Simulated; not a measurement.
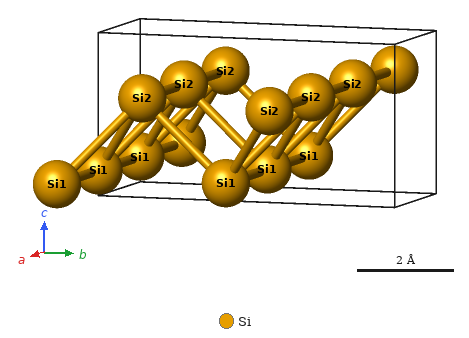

**Figure 1.** The input geometry (ball-and-stick view of the cell 2 times as large as that of the calculation, set on its symmetry axes, repeated 3 × 1 × 1, seen slightly off an axis; atoms are numbered from 1 in the order of the input). An atom can appear more than once, as a periodic image. Near neighbours in the periodic cell (some may lie outside the picture): Si has 8 Si at 2.54 to 2.67 Å.

**Run report: Si, single-point calculation**

System: Si (2 atoms in the cell).
Method: DFT, PBE, paw_fr, spin-orbit coupling.

The structure derives from an entry of the Crystallography Open Database. Figures and captions count atoms from 1; the log counts them from 0 in places.

Input file
```yaml
crystal:
  lattice:
    - [1.3344976325, -3.2990596744, 0.0]
    - [1.3344976325, 3.2990596744, 0.0]
    - [0.0, 0.0, 3.4553806274]
  atoms:
    - { symbol: Si, position: [0.8589542862, 0.1410457138, 0.25] }
    - { symbol: Si, position: [0.1410457138, 0.8589542862, 0.75] }
basis:
  ecutwfc: 420
kpoints:
  mp_grid: { grid: [14, 14, 10] }
hamiltonian:
  xc: pbe
  pseudopotentials: { kind: paw_fr }
scf:
  occupations: { method: gaussian, width: 0.1 }
output:
  forces: true
  eigenvalues: true
  stress: true
magnetization:
  noncollinear: true
  spin_orbit: true
```

Run on 2 threads of INTEL XEON PLATINUM @ 2.10GHz (Emerald Rapids), 24 GiB of memory available, shared host.

Launched with:
```bash
dft run input.yaml --threads 2 --pin off --max-ram 5120MiB --backend cpu --events-out ev --progress --plain --runs-dir out
```

What the program printed
```
Engine: dft, x86_64-unknown-linux-gnu
Pseudopotentials: kind: paw_fr
Pseudopotential: Si, paw_fr, valence charge 4, recommended cutoff 420 eV (normal), Si.paw#standard-fr
Functional definition: PBE
  parameter kappa = 0.804
  parameter beta = 0.06672455060314922
  exchange = pbe_x(kappa = kappa, mu = beta*pi^2/3)
  correlation = pbe_c(beta = beta)
non-collinear run that drives no moment, with spin-orbit: no starting moment large enough to seed its density (crystal.atoms[].spin), no starting occupations that ask for one, no magnetisation constraint and no magnetic field, so the semilocal B_xc is pinned to zero
Crystal: 2 atoms, lattice volume = 30.425 Å³
Basis set: ecut = 420 eV, 605 PW (Γ), exchange–correlation on 48×48×48 points (8 copies of the dense FFT grid, shifted against one another)
Bands: 16, of which v1, the nominal top of the filled ones, is band 8 counted from 1 (7 counted from 0)
Symmetry: 8 space group operations + 8 with time reversal
Magnetic group: BNS 63.458 (UNI 556), of the structure as read, at distance tolerance 3.1e-5 Å
k-points: 342 of 1960
Projection manifold: j_resolved (fully-relativistic pseudo-atomic orbitals)
Non-local potential: Si, projectors of the file, l = 0: 2, l = 1: 4, l = 2: 4
PAW form: soft (Blöchl's): semilocal exchange-correlation on the pseudo side does not see the compensation charge
PAW one-centre angular grid: Si, 110 points (default); XC on 64 Gauss nodes
Initial density: superposition of atomic densities (chi_scale 0.1, normalization cell)
Initial wavefunctions: pseudopotential atomic-orbital guess
Functional: x = pbe(κ = 0.804, μ = 0.2195149727645171), c = pbe(β = 0.06672455060314922)
SCF iter   1: F=—  HF=-1270.826297 eV  |F-HF|=—  |Δ(HF+E_count)|=         —  Δρ=2.48e-2  dr2=1.36e-1  dr2_m=0.00e0 (ungated)  ethr=3.10e-3  |M|=0.00e0 ∫|m|=0.00e0 μB  |m|>n=0.0e0 m-floor=0.0e0 τ_xc=0.0e0  β_m=0.30  ⟨swp⟩=6.1  Hψ=18475  notcnv=0  defer=34
preconditioner: auto → none  [metal: Δε(μ)=0.001 eV  Ē_g=10.036 eV  σ=0.100 eV  W_gap=0.01  n_scr=4 (ndim 8)  ℏωp=19.0 eV  f_vac=0.000  D(μ)=0.71/eV (n_scr^D=4)  sad-step TF]
SCF iter   2: F=—  HF=-1270.818680 eV  |F-HF|=—  |Δ(HF+E_count)|=   7.62e-3  Δρ=1.92e-2  dr2=8.26e-2  dr2_m=0.00e0 (ungated)  ethr=1.71e-3  |M|=0.00e0 ∫|m|=0.00e0 μB  |m|>n=0.0e0 m-floor=0.0e0 τ_xc=0.0e0  β_m=0.64  ⟨swp⟩=1.0  Hψ=4104  notcnv=0  defer=54
SCF iter   3: F=—  HF=-1270.804780 eV  |F-HF|=—  |Δ(HF+E_count)|=   1.39e-2  Δρ=8.49e-4  dr2=2.94e-4  dr2_m=0.00e0 (ungated)  ethr=1.03e-3  |M|=0.00e0 ∫|m|=0.00e0 μB  |m|>n=0.0e0 m-floor=0.0e0 τ_xc=0.0e0  β_m=0.65  ⟨swp⟩=2.7  Hψ=3774  notcnv=0  defer=66
SCF iter   4: F=—  HF=-1270.804633 eV  |F-HF|=—  |Δ(HF+E_count)|=   1.47e-4  Δρ=2.33e-4  dr2=1.62e-5  dr2_m=0.00e0 (ungated)  ethr=3.67e-6  |M|=0.00e0 ∫|m|=0.00e0 μB  |m|>n=0.0e0 m-floor=0.0e0 τ_xc=0.0e0  β_m=0.67  ⟨swp⟩=2.5  Hψ=3548  notcnv=0  defer=66
SCF iter   5: F=—  HF=-1270.804621 eV  |F-HF|=—  |Δ(HF+E_count)|=   1.19e-5  Δρ=7.71e-5  dr2=1.06e-6  dr2_m=0.00e0 (ungated)  ethr=2.02e-7  |M|=0.00e0 ∫|m|=0.00e0 μB  |m|>n=0.0e0 m-floor=0.0e0 τ_xc=0.0e0  β_m=0.78  ⟨swp⟩=2.2  Hψ=3515  notcnv=0  defer=82
SCF iter   6: F=-1270.804620 eV  HF=-1270.804620 eV  |F-HF|=6.15e-8  |Δ(HF+E_count)|=   1.27e-6  Δρ=1.68e-5  dr2=6.20e-8  dr2_m=0.00e0 (ungated)  ethr=1.25e-9  |M|=0.00e0 ∫|m|=0.00e0 μB  |m|>n=0.0e0 m-floor=0.0e0 τ_xc=0.0e0  ⟨swp⟩=8.1  Hψ=14641  notcnv=0
SCF 1 converged in 6 iterations: F = -1270.804620 eV  dr2 = 6.20e-8
  greatest PAW one-centre occupation: 0.661 electrons in one spin orbital (limit 2), on the Si atom at site 1 (counted from 0), in its partial waves of l = 0
```

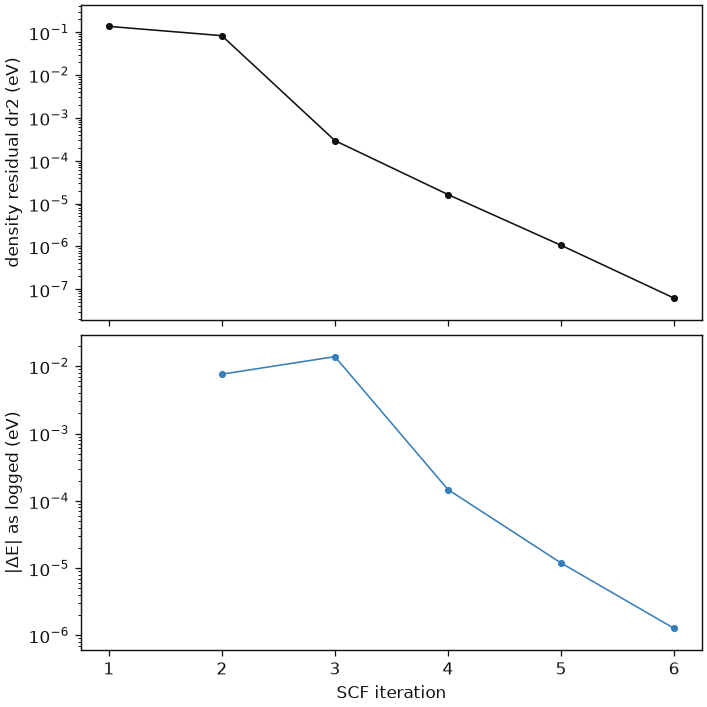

**Figure 2.** Convergence of the self-consistent field: density residual dr2 and size of the energy change against the SCF iteration. The residual falls at every step.

```
SCF converged after 6 iterations
Magnetization: |M| = 0.0000 μB,  M = (+0.0000, +0.0000, +0.0000) μB
Absolute magnetization: 0.0000 μB (∫|m|)
  site 0: m = (+0.0000, +0.0000, +0.0000) μB, |m| = 0.0000 μB  (R = 1.05 Å)
  site 1: m = (+0.0000, +0.0000, +0.0000) μB, |m| = 0.0000 μB  (R = 1.05 Å)
Free energy (F): -1270.804620 eV
Harris-Foulkes:  -1270.804620 eV  (|F-HF|=6.15e-8)
Internal energy: -1270.800962 eV  (E = F + TS)
E sigma→0 (E₀):  -1270.802791 eV
Entropy (-TS):   -0.003658 eV (-1.829 meV/atom)
Fermi energy:    9.876114 eV
--- Per-component energies (eV) ---
  E_band       = 34.319997
  E_kinetic    = 81.781738
  E_local      = -4.106672  (includes V_loc(G=0)·N_el)
  E_nonlocal   = 50.841393
  E_hartree    = 2.536684
  E_xc         = -111.620618
  E_vxc        = -95.165457  (∫ρ·V_xc dr)
  E_paw        = -1024.634953  (= ΣΔE_a)
  E_vpaw       = -4.104186  (= ΣTr[D̂ρ^β])
  E_aug_tail   = 0.000013  (compensation charges beyond the density's cutoff)
  E_ewald      = -265.598547
  E_smearing   = -0.003658  (= −TS)
  E_closure    = 0.000000  (closes the sum)
  Σ components = -1270.804620   (vs F -1270.804620, Δ=0.00e0)
--- Forces (eV/Å), atoms counted from 1 ---
  atom   1  Si     0.00000000     0.00412243     0.00000000
  atom   2  Si     0.00000000    -0.00412243     0.00000000
  max |Σ_I F_I| component: 8.67e-19 eV/Å
--- Stress (GPa, compression-positive) ---
       -0.030776       0.000000       0.000000
        0.000000      -0.004817       0.000000
        0.000000       0.000000      -0.010818
  P = ⅓ Tr σ = -0.0155 GPa (-0.155 kbar)
--- Band table (eV; the first three rows and the last of 342) ---
  k-point 0: bands = ["-4.0995", "-4.0995", "6.8349", "6.8349", "7.7502", "7.7502", "7.8893", "7.8893", "11.2646", "11.2646", "16.4926", "16.4926", "18.1195", "18.1195", "18.6171", "18.6171"]
  k-point 1: bands = ["-3.9787", "-3.9787", "5.2795", "5.2795", "7.9997", "7.9997", "9.0388", "9.0388", "11.8506", "11.8506", "16.5901", "16.5901", "16.8368", "16.8368", "18.1995", "18.1995"]
  k-point 2: bands = ["-3.6169", "-3.6169", "3.4160", "3.4160", "8.3316", "8.3316", "10.0479", "10.0479", "13.6511", "13.6511", "15.0254", "15.0254", "16.7910", "16.7910", "16.8795", "16.8795"]
  k-point 341: bands = ["1.2813", "1.2813", "1.2813", "1.2813", "3.1740", "3.1740", "3.1740", "3.1740", "16.9921", "16.9921", "16.9921", "16.9921", "19.0111", "19.0111", "19.0111", "19.0111"]
```

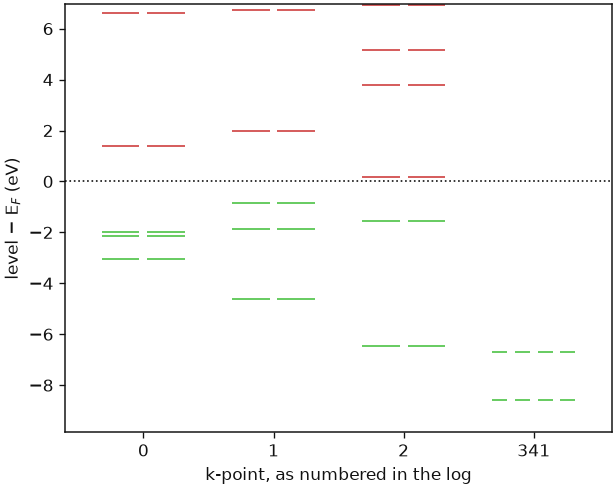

**Figure 3.** Kohn–Sham levels near the Fermi level (dotted) at the few k-points that the log prints; levels within 0.02 eV of each other stand side by side. The system is metallic on the full mesh.

Summary

```tsv
quantity	value
outcome	converged
space group (tolerance 0.01 Å)	Cmcm (63)
electrons treated	8
free energy	−1270.8046 eV
Fermi energy	9.876 eV
gap on the k-point mesh	none (metallic)
net moment of the cell	0.00 μB
integrated absolute moment	0.00 μB
pressure	−0.02 GPa
largest force (length of the vector)	0.004 eV/Å
wall time	6.1 s (CPU time 12 s)
peak memory	0.61 GiB
```

Notes

Settings chosen away from the usual ones: hamiltonian.pseudopotentials set to {"kind": "paw_fr"}; magnetization set to {"noncollinear": true, "spin_orbit": true}.
